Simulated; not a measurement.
# Relaxation around a V vacancy in Li₃VO₄

A V vacancy in Li₃VO₄, a crystal with space group Pmn2₁: charge state −3, in a supercell of 63 atoms whose total spin moment was set to 2 μB. The atoms were relaxed with PBEsol.

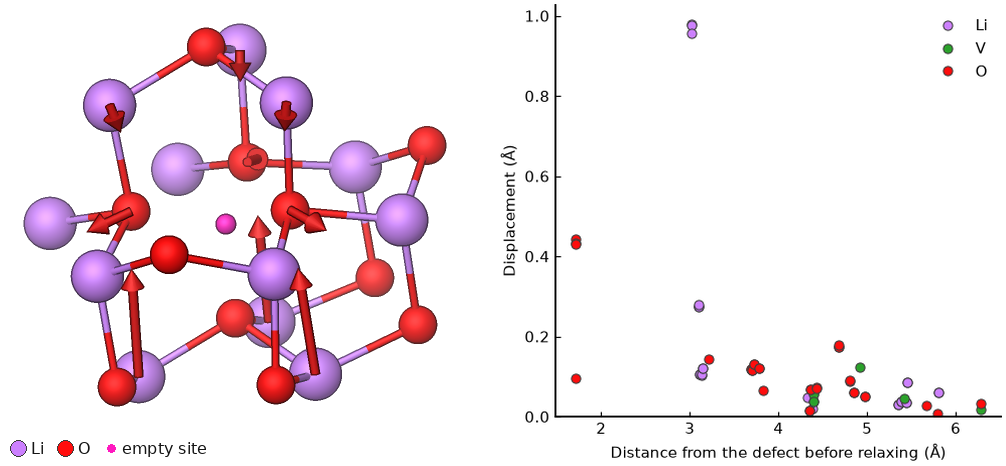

Left: the surroundings of the defect before relaxing, with arrows 2 times as long as the displacements. Right: how far each atom moves.

The nearest neighbours of the empty site are four O. Their distance from it grows from 1.71 to 2.02 Å on average. They don't all do so alike: afterwards they lie between 1.80 and 2.10 Å away. The largest displacement is 0.98 Å; beyond 4.8 Å, half the shortest distance between a defect and its periodic image, no atom moves by more than 0.13 Å.

Measured cost: 5.5 min on 4 threads of Arm Neoverse V1, shared host (relaxation of atoms, PBEsol, spin-polarised, Li24V7O32, 63 atoms, charge -3, k-mesh 1×1×1, cutoff 420 eV).
